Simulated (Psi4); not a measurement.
# PBE/def2-SVP run of C2H8Si (dimethylsilane)

What is the energy change on altering one bond length of C2H8Si (dimethylsilane) at PBE/def2-SVP? 

The results are computed with Psi4 1.11.

7 further runs of the same task are left out: 6 that didn't finish, 1 set aside as unsound or not needed.

**The experiment to reproduce.**

NIST CCCBDB quotes, for the gas: dipole moment 0.75 D.

How close the calculation comes is told below.

### Step 1. Starting point

C2H8Si has 11 atoms, charge 0, and is taken as a singlet. As SMILES, `C[SiH2]C`. The coordinates come from a PBE0-D4/def2-TZVP relaxation.

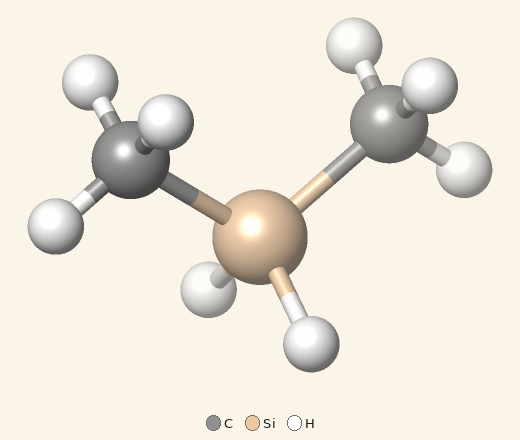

Viewed from a chosen angle; carbon grey, silicon light orange, hydrogen white.

### Step 2. Energy and gradient at PBE/def2-SVP

The input, input.in:

```
memory 1600 mb

molecule m {
  0 1
  C     -1.050200     0.967200    -0.661200
  Si    -0.309200    -0.653200    -0.087600
  C      1.346600    -0.392300     0.745700
  H     -2.015800     0.806900    -1.146100
  H     -0.391700     1.464600    -1.377800
  H     -1.204900     1.644900     0.182100
  H     -0.139900    -1.564200    -1.256100
  H     -1.245100    -1.319300     0.863300
  H      2.058200     0.075200     0.060400
  H      1.772600    -1.342000     1.077400
  H      1.244800     0.255200     1.620300
  symmetry c1
}

set basis def2-SVP
set reference rks
set puream true
set e_convergence 1e-09
set d_convergence 1e-08
set scf_type pk
set dft_radial_points 99
set dft_spherical_points 590

E = gradient("pbe")
```

On the command line:

```console
$ psi4 input.in input.out -n 1
```

input.out:

```text
[...]
  Running in c1 symmetry.
[...]
  Nuclear repulsion =  114.158504220796615
[...]
  Multiplicity = 1
[...]
  Nalpha       = 17
  Nbeta        = 17
[...]
    Number of basis functions: 86
[...]
   @RKS iter   1:  -369.54918690254704   -8.46646e-03   1.16899e-02 ADIIS/DIIS
[...]
   @RKS iter  11:  -370.09831349706815   -5.62750e-12   4.17264e-09 DIIS
[...]
    Orbital Energies [Eh]
    ---------------------
    Doubly Occupied:
       1A    -65.382347     2A     -9.879911     3A     -9.879876
       4A     -5.037650     5A     -3.452065     6A     -3.451807
       7A     -3.451490     8A     -0.634888     9A     -0.609899
      10A     -0.441157    11A     -0.370474    12A     -0.366948
      13A     -0.349963    14A     -0.349523    15A     -0.276673
      16A     -0.276310    17A     -0.274115
[...]
  @RKS Final Energy:  -370.09831349706815
   => Energetics <=
    Nuclear Repulsion Energy =            114.1585042207966154
    One-Electron Energy =                -735.0470039506401463
    Two-Electron Energy =                 285.2388226189419811
    DFT Exchange-Correlation Energy =     -34.4486363861666618
    Empirical Dispersion Energy =           0.0000000000000000
    VV10 Nonlocal Energy =                  0.0000000000000000
    Total Energy =                       -370.0983134970681476
[...]
 Multipole Moments:
 ------------------------------------------------------------------------------------
     Multipole            Electronic (a.u.)      Nuclear  (a.u.)        Total (a.u.)
 ------------------------------------------------------------------------------------
 L = 1.  Multiply by 2.5417464519 to convert [e a0] to [Debye]
 Dipole X            :         -0.5517570            0.6948138            0.1430567
 Dipole Y            :         -1.1335353            1.4281526            0.2946173
 Dipole Z            :         -0.1565668            0.1971487            0.0405819
 Magnitude           :                                                    0.3300174
[...]
  -Total Gradient:
     Atom            X                  Y                   Z
    ------   -----------------  -----------------  -----------------
       1       -0.001484402753     0.003427855089    -0.001114980057
       2        0.000417352709     0.000943308940     0.000125393269
       3        0.003416655864     0.000669956340     0.001711960713
       4        0.009539706340     0.001374670259     0.004811357024
       5       -0.006285472016    -0.004968193885     0.007018311042
       6        0.001612653301    -0.006750887703    -0.008150917016
       7       -0.000632429514     0.003949265880     0.004902823733
       8        0.003994828372     0.002936321162    -0.003962461999
       9       -0.007064136995    -0.004521211224     0.006554342992
      10       -0.004337327701     0.009201832959    -0.003325284948
      11        0.000819682913    -0.006268841723    -0.008571366967
[...]
```

Wall time 34 s (1 thread of AMD EPYC 7R43 (Zen 3), shared host); peak memory 0.98 GiB.

### Step 3. The distorted shape: a single-point energy at PBE/def2-SVP

The input, c2h8si.json:

```json
{
  "schema_name": "qcschema_input",
  "schema_version": 1,
  "molecule": {
    "schema_name": "qcschema_molecule",
    "schema_version": 2,
    "symbols": ["C", "Si", "C", "H", "H", "H", "H", "H", "H", "H", "H"],
    "geometry": [-1.75070842, 0.80316951, -2.52442277, -0.35042136, -2.2589427, -1.44047586, 2.77858715, -1.76591316, 0.13423292, -3.57542797, 0.50024641, -3.44075097, -0.50632377, 1.74311928, -3.87860051, -2.27693101, 3.1084105, 0.34411913, -0.03049073, -3.9804832, -3.64862084, -2.11901604, -3.51768928, 0.35646471, 4.12331626, -0.8824662, -1.1607964, 3.58361048, -3.56058606, 0.76105507, 2.58621303, -0.54231549, 1.78698738],
    "molecular_charge": 0,
    "molecular_multiplicity": 1,
    "fix_symmetry": "c1"
  },
  "driver": "energy",
  "model": {
    "method": "pbe",
    "basis": "def2-SVP"
  },
  "keywords": {
    "puream": true,
    "e_convergence": 1e-09,
    "d_convergence": 1e-08,
    "scf_type": "pk",
    "dft_radial_points": 99,
    "dft_spherical_points": 590
  }
}
```

On the command line:

```console
$ psi4 --qcschema c2h8si.json -n 1 --memory 1600MB
```

stdout:

```text
[...]
  Running in c1 symmetry.
[...]
  Nuclear repulsion =  111.857844419790425
[...]
  Multiplicity = 1
[...]
  Nalpha       = 17
  Nbeta        = 17
[...]
    Number of basis functions: 86
[...]
   @RKS iter   1:  -369.26450846184696    9.58550e-02   1.24343e-02 DIIS/ADIIS
[...]
   @RKS iter  13:  -369.98172053078031   -3.12639e-12   2.84429e-09 DIIS
[...]
    Orbital Energies [Eh]
    ---------------------
    Doubly Occupied:
       1A    -65.390295     2A     -9.930049     3A     -9.881870
       4A     -5.045479     5A     -3.459819     6A     -3.459747
       7A     -3.459306     8A     -0.632426     9A     -0.602580
      10A     -0.444974    11A     -0.375703    12A     -0.364118
      13A     -0.355822    14A     -0.305733    15A     -0.283284
      16A     -0.279210    17A     -0.253794
[...]
  @RKS Final Energy:  -369.98172053078031
   => Energetics <=
    Nuclear Repulsion Energy =            111.8578444197904247
    One-Electron Energy =                -730.2477464176140529
    Two-Electron Energy =                 282.6908477764624195
    DFT Exchange-Correlation Energy =     -34.2826663094191275
    Empirical Dispersion Energy =           0.0000000000000000
    VV10 Nonlocal Energy =                  0.0000000000000000
    Total Energy =                       -369.9817205307803079
[...]
 Multipole Moments:
 ------------------------------------------------------------------------------------
     Multipole            Electronic (a.u.)      Nuclear  (a.u.)        Total (a.u.)
 ------------------------------------------------------------------------------------
 L = 1.  Multiply by 2.5417464519 to convert [e a0] to [Debye]
 Dipole X            :         -0.3689385            0.5944141            0.2254755
 Dipole Y            :         -1.8501240            1.8679765            0.0178526
 Dipole Z            :         -0.9239514            0.7444469           -0.1795045
 Magnitude           :                                                    0.2887556
[...]
```

The result, in JSON:

```text
{
 "driver": "energy",
 "model": {
  "method": "pbe",
  "basis": "def2-SVP"
 },
 "success": true,
 "return_result": -369.9817205307803,
 "properties": {
  "calcinfo_nbasis": 86,
  "calcinfo_nmo": 86,
  "calcinfo_nalpha": 17,
  "calcinfo_nbeta": 17,
  "calcinfo_natom": 11,
  "nuclear_repulsion_energy": 111.85784441979042,
  "return_energy": -369.9817205307803,
  "scf_one_electron_energy": -730.247746417614,
  "scf_two_electron_energy": 282.6908477764624,
  "scf_xc_energy": -34.28266630941913,
  "scf_dipole_moment": [0.22547551060343407, 0.017852569471018542, -0.17950449156886694],
  "scf_total_energy": -369.9817205307803,
  "scf_iterations": 13
 }
}
```

Run time: 32 s. Hardware: 1 thread of AMD EPYC 7R43 (Zen 3), shared host; peak memory 0.97 GiB.

### Step 4. What came out

At PBE/def2-SVP:

| quantity | value |
| --- | --- |
| first shape: total energy | -370.09831 Eh |
| first shape: dipole moment | 0.84 D |
| first shape: HOMO energy | -7.46 eV |
| first shape: LUMO energy | 0.80 eV |
| first shape: HOMO–LUMO gap | 8.26 eV |
| first shape: largest force on an atom | 0.554 eV/Å |
| distorted shape: total energy | -369.98172 Eh |
| distorted shape: dipole moment | 0.73 D |
| distorted shape: HOMO energy | -6.91 eV |
| distorted shape: LUMO energy | -2.82 eV |
| distorted shape: HOMO–LUMO gap | 4.08 eV |
| energy change with the C1–H6 bond stretched from 1.093 to 1.967 Å | 3.173 eV |

In words: With the C1–H6 bond stretched from 1.093 to 1.967 Å the energy rises by 3.17 eV (73 kcal/mol). The first shape isn't relaxed at this level, so the change isn't measured from a minimum. A restricted reference can't describe the breaking bond well at this length. The largest force (first shape) is 0.55 eV/Å: the shape isn't a stationary point for this species at this level. Experiment gives 0.75 D for the dipole moment (NIST CCCBDB), so the computed value is 0.09 D (12 %) too high.
